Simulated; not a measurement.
# H₂BrO (doublet): trial inputs and their diagnosis at distance Br1–H2 along a hydrogen transfer = 1.736 Å

2 inputs are run for H₂BrO (doublet) as typed; the log has to tell whether the result can be used and what must change.

The runs use an electronic-structure code, Gaussian basis; the settings change from run to run.

## Step 1: What is computed

The geometry derives from fragments relaxed apart (PBE0/def2-TZVP) and kept rigid, so it is no stationary point. A hydrogen atom is moved between rigid fragments. No spin-orbit coupling is included. The filled d shell of Br counts as core when cores are frozen.

4 atoms, charge 0, spin multiplicity 2.

Atoms are counted from 1 here; the program's logs count them from 0.

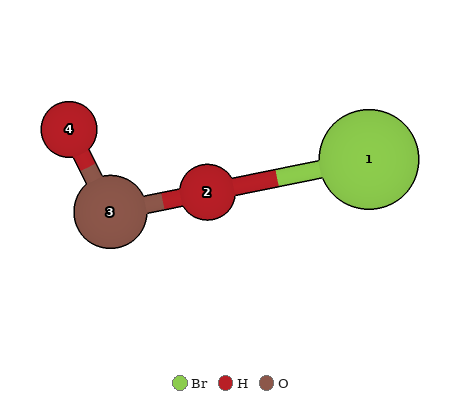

The structure; bromine green, hydrogen red, oxygen brown; atoms are numbered from 1 in the order of the file.

## Step 2: Input 1

Contents of in.yaml:

```yaml
crystal:
  periodic: [false, false, false]
  atoms:
    - {symbol: Br, position_ang: [-1.886465, 0.234988, 0.000000]}
    - {symbol: H, position_ang: [-0.150465, 0.234988, 0.000000]}
    - {symbol: O, position_ang: [0.892535, 0.234988, 0.000000]}
    - {symbol: H, position_ang: [1.144394, -0.704963, 0.000000]}
basis:
  gaussian: {orbitals: cc-pVDZ}
magnetization: {spin_polarized: false, initial_magnetization: 1}
correlation: {method: fic_mrcisd_q, electrons: outside_noble_gas, active_space: {window: {electrons: 3, orbitals: 3}, states: [{multiplicity: 2, weights: [1, 1]}], root: 5}}
```

Run with:

```bash
$ dft run in.yaml --threads 1 --pin off --events-out ev --progress --plain --max-ram 2393MiB
```

Standard output:

```text
Error: the active space averages no state 5, counted from zero
```

Run time: 0.06 s. Hardware: 1 thread of AMD EPYC 7R43, shared host.

Diagnosis: The run was refused. The root asked for lies beyond the states averaged. Cure: average more states or name a lower root.

## Step 3: Input 2

Contents of in.yaml:

```yaml
crystal:
  periodic: [false, false, false]
  atoms:
    - {symbol: Br, position_ang: [0.149535, 0.284988, 0.000000]}
    - {symbol: H, position_ang: [-0.150465, 0.234988, 0.000000]}
    - {symbol: O, position_ang: [0.892535, 0.234988, 0.000000]}
    - {symbol: H, position_ang: [1.144394, -0.704963, 0.000000]}
basis:
  gaussian: {orbitals: cc-pVDZ}
magnetization: {spin_polarized: true, initial_magnetization: 1}
correlation: {method: bccd_t, electrons: outside_noble_gas}
accuracy: high
output: {forces: true}
```

Same command.

Standard output, shortened:

```text
Functional definition: HF
  name "HF"
  cite "Fock, Z. Phys. 61, 126 (1930) doi:10.1007/BF01340294"
  parent pbe
[...]
999 factors; integrals over basis functions are off by at most 4.7e-9 eV
[...]
mean field -71573.41987061 eV, -2630.2746660384 hartree, gradient 2.1e-8 eV, S^2 0.751616; 0 other end points of the search recorded, 0 dependent functions left out
15 core orbitals not correlated: weight in the atoms' cores, before any rotation towards them, 0.989 or more for the frozen orbitals, at most 0.007 for the correlated occupied ones
reference -71573.41987061 eV, -2630.2746660384 hartree; 8, 7 occupied and 28, 29 virtual orbitals, 999 factors
second order -7.79083075 eV of doubles, -0.00000000 eV of singles
cycle   1  -7.97187336 eV  change   -1.8e-1 eV  update   4.7e-2
[...]
cycle  20  -8.12266548 eV  change   6.1e-10 eV  update   1.4e-9
perturbative correction -0.16043695 eV, -0.0058959491 hartree
[...]
Total energy: -71581.70297304 eV, -2630.5790644382 hartree
Atom 0 at     0.149535     0.284988     0.000000 Å, force  1310.713946   444.046621    -0.000000 eV/Å
Atom 1 at    -0.150465     0.234988     0.000000 Å, force -2238.390075  -372.321405     0.000000 eV/Å
Atom 2 at     0.892535     0.234988     0.000000 Å, force   916.231697   -57.327896    -0.000000 eV/Å
Atom 3 at     1.144394    -0.704963     0.000000 Å, force    11.444432   -14.397319     0.000000 eV/Å
Dipole moment:     0.227516     0.315203     0.000000 e Å
```

Wall time 15 s (1 thread of AMD EPYC 7R43, shared host); peak memory 0.31 GiB.

Diagnosis: The run converged, which proves nothing about the input. One atom lies on top of another. The shortest distance is 0.30 Å, against 0.97 Å in the geometry of step 1. Its energy belongs to another geometry. Fix: restore its position.

## Step 4: Summary

| input | level | ended | cause | time |
| --- | --- | --- | --- | --- |
| 1 | MRCISD+Q(3,3)/cc-pVDZ | refused | the root asked for lies beyond the states averaged | 0.06 s |
| 2 | BCCD(T) on UHF/cc-pVDZ | converged | one atom lies on top of another | 15 s |

1 refused, 1 converged. The input that converges on a wrong geometry or spin is the dangerous one: no error points at it, so geometry and ⟨S²⟩ have to be checked.
